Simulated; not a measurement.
# Phonon calculation, with input and output: HgS (part 1 of 2)

System: HgS (P3₂21, 6 atoms in the cell).
Method: DFT, LDA, all-electron LAPW, scalar-relativistic; harmonic phonons by finite displacements, no spin polarisation.

The structure derives from an entry of the Crystallography Open Database. It belongs to a series of runs on one base structure; here: volume scaled by 1.015.

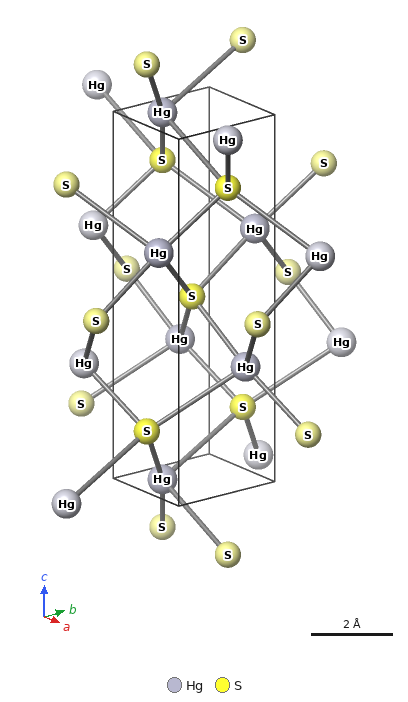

Figure 1. The input geometry (ball-and-stick view of the cell of the calculation, seen slightly off an axis; neighbours outside the cell are drawn fainter). An atom can appear more than once, as a periodic image.

## Input file
```yaml
crystal:
  lattice:
    - [4.05614405781, 0.0, 0.0]
    - [-2.0280720289, 3.51272379547, 0.0]
    - [0.0, 0.0, 9.3301408353]
  atoms:
    - { symbol: Hg, position: [0.695635154133, 0.0, 0.666666666667] }
    - { symbol: Hg, position: [0.0, 0.695635154133, 0.333333333333] }
    - { symbol: Hg, position: [0.304364845867, 0.304364845867, 0.0] }
    - { symbol: S, position: [0.511665252648, 0.0, 0.166666666667] }
    - { symbol: S, position: [0.0, 0.511665252648, 0.833333333333] }
    - { symbol: S, position: [0.488334747352, 0.488334747352, 0.5] }
kpoints:
  mp_grid: { grid: [6, 6, 2] }
scf:
  occupations: { method: fixed }
hamiltonian:
  xc: lda
  pseudopotentials: { kind: all_electron, lapw: { basis_error: 0.0005 } }
phonons:
  supercell: [1, 1, 1]
```

Command:
```bash
dft run input.yaml --threads 2 --pin off --max-ram 6144MiB --backend cpu --events-out ev --progress --plain --runs-dir out
```

## Output
```
LAPW: plane waves up to 9.392 Å⁻¹, error target 5.0e-4 eV per atom; small_component_spin mean_spin; S in spheres of 1.008 Å, 14 of its electrons in bands, Dirac shells []; Hg in spheres of 1.305 Å, 44 of its electrons in bands, Dirac shells [] (how accurate: hamiltonian.pseudopotentials.lapw.basis_error, Limitations)
Engine: dft, aarch64-unknown-linux-gnu
Pseudopotentials: kind: all_electron
Pseudopotential: Hg, LAPW, valence charge 44, lapw/all_electron/scalar/gaussian/Hg, Koelling and Harmon's equation, gaussian nucleus
Pseudopotential: S, LAPW, valence charge 14, lapw/all_electron/scalar/gaussian/S, Koelling and Harmon's equation, gaussian nucleus
Functional definition: SPW92
  exchange = slater_x
  correlation = pw_c
davidson cushion auto → on  (no smearing: the cushion is to keep the highest requested band from converging to the state above it; pin scf.eigensolver.cushion to override)
Crystal: 6 atoms, lattice volume = 132.937 Å³
Basis set: ecut = 336.1079332007439 eV, 1851 PW (Γ), exchange–correlation at level 2
Bands: 105, of which v1, the nominal top of the filled ones, is band 87 counted from 1 (86 counted from 0)
Symmetry: 6 space group operations
k-points: 14 of 72 (time reversal used)
Non-local potential: Hg, projectors of the file, none
Non-local potential: S, projectors of the file, none
Initial density: superposition of atomic densities (chi_scale 0.1, normalization cell, long waves kept (reshape's long-wave potential 0.00 eV rms))
Initial wavefunctions: plane waves of lowest kinetic energy (no species holds an atomic orbital)
Functional: x = slater, c = lda
iter 1 solved again at ethr=2.14e-3 eV; its pass at ethr=1.00e-1 eV (dr2=3.72e0 eV) is discarded
SCF iter   1: F=—  HF=-1633110.263677 eV  |F-HF|=—  |Δ(HF+E_count)|=         —  Δρ=3.78e-2  dr2=3.73e0  ethr=2.14e-3  ⟨swp⟩=2.0  Hψ=9192  notcnv=0
preconditioner: auto → Resta (q_TF=auto, 2.853 Å⁻¹)  ε∞=4.4  [insulator: Δε(μ)=1.388 eV  Ē_g=12.920 eV  n_scr=50 (ndim 8)  ℏωp=23.7 eV  f_vac=0.168  ε∞_Penn≈4.4]
SCF iter   2: F=—  HF=-1633108.889445 eV  |F-HF|=—  |Δ(HF+E_count)|=    1.37e0  Δρ=1.45e-2  dr2=4.70e-1  ethr=2.14e-3  ⟨swp⟩=3.0  Hψ=4418  notcnv=0
SCF iter   3: F=—  HF=-1633108.762762 eV  |F-HF|=—  |Δ(HF+E_count)|=   1.27e-1  Δρ=8.95e-3  dr2=1.83e-1  ethr=2.70e-4  ⟨swp⟩=2.0  Hψ=4326  notcnv=0
iter 4 solved again at ethr=4.91e-6 eV; its pass at ethr=1.05e-4 eV (dr2=8.54e-3 eV) is discarded
SCF iter   4: F=—  HF=-1633108.710248 eV  |F-HF|=—  |Δ(HF+E_count)|=         —  Δρ=2.51e-3  dr2=8.52e-3  ethr=4.91e-6  ⟨swp⟩=2.0  Hψ=7632  notcnv=0
the basis was enlarged: its passes take 801.8 KiB over the memory plan, 2 of 2 planned eigensolver slots
SCF iter   5: F=—  HF=-1633108.704895 eV  |F-HF|=—  |Δ(HF+E_count)|=   5.35e-3  Δρ=7.81e-4  dr2=7.34e-4  ethr=4.90e-6  ⟨swp⟩=3.0  Hψ=4384  notcnv=0
SCF iter   6: F=—  HF=-1633108.704891 eV  |F-HF|=—  |Δ(HF+E_count)|=   3.74e-6  Δρ=2.33e-4  dr2=9.49e-5  ethr=4.22e-7  ⟨swp⟩=3.0  Hψ=4402  notcnv=0
SCF iter   7: F=—  HF=-1633108.704888 eV  |F-HF|=—  |Δ(HF+E_count)|=   2.58e-6  Δρ=5.74e-5  dr2=6.94e-6  ethr=5.45e-8  ⟨swp⟩=2.6  Hψ=4339  notcnv=0
SCF iter   8: F=—  HF=-1633108.704885 eV  |F-HF|=—  |Δ(HF+E_count)|=   2.78e-6  Δρ=1.44e-5  dr2=3.50e-7  ethr=3.99e-9  ⟨swp⟩=3.0  Hψ=4427  notcnv=0
SCF iter   9: F=—  HF=-1633108.704885 eV  |F-HF|=—  |Δ(HF+E_count)|=   1.82e-8  Δρ=4.79e-6  dr2=3.16e-8  ethr=2.01e-10  ⟨swp⟩=3.0  Hψ=4442  notcnv=0
SCF iter  10: F=—  HF=-1633108.704885 eV  |F-HF|=—  |Δ(HF+E_count)|=   1.35e-8  Δρ=8.78e-7  dr2=1.23e-9  ethr=2.42e-11 (applied; sched 1.81e-11)  ⟨swp⟩=3.0  Hψ=4567  notcnv=0
SCF iter  11: F=-1633108.704885 eV  HF=-1633108.704885 eV  |F-HF|=4.66e-10  |Δ(HF+E_count)|=   1.40e-9  Δρ=3.16e-7  dr2=1.13e-10  ethr=2.28e-11 (applied; sched 1.00e-12)  ⟨swp⟩=2.0  Hψ=4326  notcnv=0
SCF 1 converged in 11 iterations: F = -1633108.704885 eV  dr2 = 1.13e-10
Symmetry: 1 space group operations
k-points: 40 of 72 (time reversal used)
Initial density: handed on by an earlier stage of this run
Initial wavefunctions: plane waves of lowest kinetic energy (no species holds an atomic orbital; no wavefunctions were taken with the density)
iter 1 solved again at ethr=8.02e-8 eV; its pass at ethr=1.00e-1 eV (dr2=1.40e-4 eV) is discarded
SCF iter   1: F=—  HF=-1633108.704741 eV  |F-HF|=—  |Δ(HF+E_count)|=         —  Δρ=2.28e-4  dr2=1.15e-4  ethr=8.02e-8  ⟨swp⟩=4.9  Hψ=33818  notcnv=0
preconditioner: auto → Resta (q_TF=auto, 2.853 Å⁻¹)  ε∞=4.1  [insulator: Δε(μ)=1.083 eV  Ē_g=13.410 eV  n_scr=50 (ndim 8)  ℏωp=23.7 eV  f_vac=0.173  ε∞_Penn≈4.1]
SCF iter   2: F=—  HF=-1633108.704710 eV  |F-HF|=—  |Δ(HF+E_count)|=   3.08e-5  Δρ=1.24e-4  dr2=3.13e-5  ethr=6.60e-8  ⟨swp⟩=3.0  Hψ=12490  notcnv=0
iter 3 solved again at ethr=1.76e-9 eV; its pass at ethr=1.80e-8 eV (dr2=3.07e-6 eV) is discarded
SCF iter   3: F=—  HF=-1633108.704702 eV  |F-HF|=—  |Δ(HF+E_count)|=   8.30e-6  Δρ=3.69e-5  dr2=3.07e-6  ethr=1.76e-9  ⟨swp⟩=2.0  Hψ=22357  notcnv=0
SCF iter   4: F=—  HF=-1633108.704701 eV  |F-HF|=—  |Δ(HF+E_count)|=   1.50e-6  Δρ=1.64e-5  dr2=4.38e-7  ethr=1.76e-9  ⟨swp⟩=3.0  Hψ=12839  notcnv=0
SCF iter   5: F=—  HF=-1633108.704701 eV  |F-HF|=—  |Δ(HF+E_count)|=   1.56e-7  Δρ=5.20e-6  dr2=3.56e-8  ethr=2.52e-10  ⟨swp⟩=3.0  Hψ=12511  notcnv=0
SCF iter   6: F=—  HF=-1633108.704701 eV  |F-HF|=—  |Δ(HF+E_count)|=   1.40e-9  Δρ=1.84e-6  dr2=4.56e-9  ethr=2.28e-11 (applied; sched 2.05e-11)  ⟨swp⟩=2.0  Hψ=12360  notcnv=0
SCF iter   7: F=-1633108.704701 eV  HF=-1633108.704701 eV  |F-HF|=4.66e-10  |Δ(HF+E_count)|=  4.66e-10  Δρ=3.65e-7  dr2=3.54e-10  ethr=2.28e-11 (applied; sched 2.62e-12)  ⟨swp⟩=2.0  Hψ=12360  notcnv=0
SCF 2 converged in 7 iterations: F = -1633108.704701 eV  dr2 = 3.54e-10
iter 1 solved again at ethr=1.34e-7 eV; its pass at ethr=1.00e-1 eV (dr2=2.34e-4 eV) is discarded
SCF iter   1: F=—  HF=-1633108.704549 eV  |F-HF|=—  |Δ(HF+E_count)|=         —  Δρ=2.39e-4  dr2=1.94e-4  ethr=1.34e-7  ⟨swp⟩=4.7  Hψ=33046  notcnv=0
preconditioner: auto → Resta (q_TF=auto, 2.853 Å⁻¹)  ε∞=4.1  [insulator: Δε(μ)=1.078 eV  Ē_g=13.407 eV  n_scr=50 (ndim 8)  ℏωp=23.7 eV  f_vac=0.173  ε∞_Penn≈4.1]
SCF iter   2: F=—  HF=-1633108.704505 eV  |F-HF|=—  |Δ(HF+E_count)|=   4.38e-5  Δρ=1.14e-4  dr2=2.78e-5  ethr=1.11e-7  ⟨swp⟩=3.0  Hψ=12661  notcnv=0
SCF iter   3: F=—  HF=-1633108.704498 eV  |F-HF|=—  |Δ(HF+E_count)|=   7.25e-6  Δρ=4.55e-5  dr2=3.73e-6  ethr=1.60e-8  ⟨swp⟩=3.0  Hψ=12839  notcnv=0
SCF iter   4: F=—  HF=-1633108.704497 eV  |F-HF|=—  |Δ(HF+E_count)|=   8.39e-7  Δρ=1.53e-5  dr2=4.04e-7  ethr=2.14e-9  ⟨swp⟩=3.0  Hψ=12843  notcnv=0
SCF iter   5: F=—  HF=-1633108.704497 eV  |F-HF|=—  |Δ(HF+E_count)|=   1.80e-7  Δρ=5.45e-6  dr2=6.78e-8  ethr=2.32e-10  ⟨swp⟩=3.0  Hψ=12817  notcnv=0
SCF iter   6: F=—  HF=-1633108.704497 eV  |F-HF|=—  |Δ(HF+E_count)|=   2.10e-8  Δρ=2.51e-6  dr2=8.39e-9  ethr=3.90e-11  ⟨swp⟩=3.0  Hψ=12684  notcnv=0
iter 7 solved again at ethr=1.00e-12 eV; its pass at ethr=4.82e-12 eV (dr2=6.24e-10 eV) is discarded
SCF iter   7: F=-1633108.704497 eV  HF=-1633108.704497 eV  |F-HF|=4.66e-10  |Δ(HF+E_count)|=   3.73e-9  Δρ=6.01e-7  dr2=6.24e-10  ethr=1.71e-11 (applied; sched 1.00e-12)  ⟨swp⟩=2.0  Hψ=21600  notcnv=0
SCF 3 converged in 7 iterations: F = -1633108.704497 eV  dr2 = 6.24e-10
iter 1 solved again at ethr=1.19e-7 eV; its pass at ethr=1.00e-1 eV (dr2=2.07e-4 eV) is discarded
SCF iter   1: F=—  HF=-1633108.704539 eV  |F-HF|=—  |Δ(HF+E_count)|=         —  Δρ=2.42e-4  dr2=1.99e-4  ethr=1.19e-7  ⟨swp⟩=4.8  Hψ=33112  notcnv=0
preconditioner: auto → Resta (q_TF=auto, 2.853 Å⁻¹)  ε∞=4.1  [insulator: Δε(μ)=1.086 eV  Ē_g=13.413 eV  n_scr=50 (ndim 8)  ℏωp=23.7 eV  f_vac=0.173  ε∞_Penn≈4.1]
SCF iter   2: F=—  HF=-1633108.704494 eV  |F-HF|=—  |Δ(HF+E_count)|=   4.53e-5  Δρ=1.15e-4  dr2=2.82e-5  ethr=1.14e-7  ⟨swp⟩=3.0  Hψ=12657  notcnv=0
SCF iter   3: F=—  HF=-1633108.704486 eV  |F-HF|=—  |Δ(HF+E_count)|=   7.31e-6  Δρ=4.58e-5  dr2=3.77e-6  ethr=1.62e-8  ⟨swp⟩=3.0  Hψ=12836  notcnv=0
SCF iter   4: F=—  HF=-1633108.704485 eV  |F-HF|=—  |Δ(HF+E_count)|=   9.08e-7  Δρ=1.49e-5  dr2=3.83e-7  ethr=2.17e-9  ⟨swp⟩=3.0  Hψ=12853  notcnv=0
SCF iter   5: F=—  HF=-1633108.704485 eV  |F-HF|=—  |Δ(HF+E_count)|=   9.41e-8  Δρ=5.27e-6  dr2=6.75e-8  ethr=2.20e-10  ⟨swp⟩=3.0  Hψ=12827  notcnv=0
SCF iter   6: F=—  HF=-1633108.704485 eV  |F-HF|=—  |Δ(HF+E_count)|=   4.45e-8  Δρ=2.51e-6  dr2=8.42e-9  ethr=3.88e-11  ⟨swp⟩=3.0  Hψ=12687  notcnv=0
iter 7 solved again at ethr=1.00e-12 eV; its pass at ethr=4.84e-12 eV (dr2=5.96e-10 eV) is discarded
SCF iter   7: F=-1633108.704485 eV  HF=-1633108.704485 eV  |F-HF|=4.66e-10  |Δ(HF+E_count)|=  6.98e-10  Δρ=5.94e-7  dr2=5.96e-10  ethr=1.71e-11 (applied; sched 1.00e-12)  ⟨swp⟩=2.0  Hψ=21600  notcnv=0
SCF 4 converged in 7 iterations: F = -1633108.704485 eV  dr2 = 5.96e-10
iter 1 solved again at ethr=1.09e-7 eV; its pass at ethr=1.00e-1 eV (dr2=1.89e-4 eV) is discarded
SCF iter   1: F=—  HF=-1633108.704449 eV  |F-HF|=—  |Δ(HF+E_count)|=         —  Δρ=2.13e-4  dr2=1.65e-4  ethr=1.09e-7  ⟨swp⟩=4.8  Hψ=33157  notcnv=0
iter 2 solved again at ethr=7.49e-9 eV; its pass at ethr=9.47e-8 eV (dr2=1.30e-5 eV) is discarded
SCF iter   2: F=—  HF=-1633108.704416 eV  |F-HF|=—  |Δ(HF+E_count)|=   3.32e-5  Δρ=9.15e-5  dr2=1.30e-5  ethr=7.49e-9  ⟨swp⟩=2.0  Hψ=22045  notcnv=0
SCF iter   3: F=—  HF=-1633108.704413 eV  |F-HF|=—  |Δ(HF+E_count)|=   2.34e-6  Δρ=4.17e-5  dr2=2.80e-6  ethr=7.48e-9  ⟨swp⟩=2.6  Hψ=12392  notcnv=0
SCF iter   4: F=—  HF=-1633108.704413 eV  |F-HF|=—  |Δ(HF+E_count)|=   3.10e-7  Δρ=9.86e-6  dr2=1.76e-7  ethr=1.61e-9  ⟨swp⟩=3.0  Hψ=12993  notcnv=0
SCF iter   5: F=—  HF=-1633108.704413 eV  |F-HF|=—  |Δ(HF+E_count)|=   1.65e-8  Δρ=3.05e-6  dr2=1.56e-8  ethr=1.01e-10  ⟨swp⟩=3.0  Hψ=12813  notcnv=0
SCF iter   6: F=—  HF=-1633108.704413 eV  |F-HF|=—  |Δ(HF+E_count)|=   1.77e-8  Δρ=1.42e-6  dr2=2.65e-9  ethr=2.29e-11 (applied; sched 8.98e-12)  ⟨swp⟩=2.0  Hψ=12361  notcnv=0
SCF iter   7: F=-1633108.704413 eV  HF=-1633108.704413 eV  |F-HF|=9.31e-10  |Δ(HF+E_count)|=   1.63e-9  Δρ=4.63e-7  dr2=3.52e-10  ethr=2.28e-11 (applied; sched 1.52e-12)  ⟨swp⟩=2.0  Hψ=12360  notcnv=0
SCF 5 converged in 7 iterations: F = -1633108.704413 eV  dr2 = 3.52e-10
iter 1 solved again at ethr=4.27e-8 eV; its pass at ethr=1.00e-1 eV (dr2=7.43e-5 eV) is discarded
SCF iter   1: F=—  HF=-1633108.704648 eV  |F-HF|=—  |Δ(HF+E_count)|=         —  Δρ=1.63e-4  dr2=4.96e-5  ethr=4.27e-8  ⟨swp⟩=5.0  Hψ=34672  notcnv=0
preconditioner: auto → Resta (q_TF=auto, 2.853 Å⁻¹)  ε∞=4.1  [insulator: Δε(μ)=1.087 eV  Ē_g=13.410 eV  n_scr=50 (ndim 8)  ℏωp=23.7 eV  f_vac=0.173  ε∞_Penn≈4.1]
SCF iter   2: F=—  HF=-1633108.704636 eV  |F-HF|=—  |Δ(HF+E_count)|=   1.22e-5  Δρ=8.65e-5  dr2=1.29e-5  ethr=2.85e-8  ⟨swp⟩=2.6  Hψ=12405  notcnv=0
SCF iter   3: F=—  HF=-1633108.704633 eV  |F-HF|=—  |Δ(HF+E_count)|=   2.92e-6  Δρ=2.55e-5  dr2=1.35e-6  ethr=7.41e-9  ⟨swp⟩=3.0  Hψ=12927  notcnv=0
SCF iter   4: F=—  HF=-1633108.704633 eV  |F-HF|=—  |Δ(HF+E_count)|=   2.41e-7  Δρ=7.88e-6  dr2=1.43e-7  ethr=7.76e-10  ⟨swp⟩=3.0  Hψ=13202  notcnv=0
SCF iter   5: F=—  HF=-1633108.704633 eV  |F-HF|=—  |Δ(HF+E_count)|=   2.56e-8  Δρ=3.39e-6  dr2=1.89e-8  ethr=8.23e-11  ⟨swp⟩=3.0  Hψ=12871  notcnv=0
SCF iter   6: F=—  HF=-1633108.704633 eV  |F-HF|=—  |Δ(HF+E_count)|=   1.68e-8  Δρ=1.59e-6  dr2=4.25e-9  ethr=2.29e-11 (applied; sched 1.09e-11)  ⟨swp⟩=2.1  Hψ=12363  notcnv=0
SCF iter   7: F=-1633108.704633 eV  HF=-1633108.704633 eV  |F-HF|=6.98e-10  |Δ(HF+E_count)|=   2.33e-9  Δρ=5.37e-7  dr2=5.11e-10  ethr=2.28e-11 (applied; sched 2.44e-12)  ⟨swp⟩=2.0  Hψ=12360  notcnv=0
SCF 6 converged in 7 iterations: F = -1633108.704633 eV  dr2 = 5.11e-10
iter 1 solved again at ethr=4.16e-8 eV; its pass at ethr=1.00e-1 eV (dr2=7.24e-5 eV) is discarded
```

Time and hardware: the LDA phonon run behind this took 19 min (wall time) on 2 threads of Arm Neoverse V2, with a peak memory of 1.4 GiB. The host was shared, and the program was a development build.
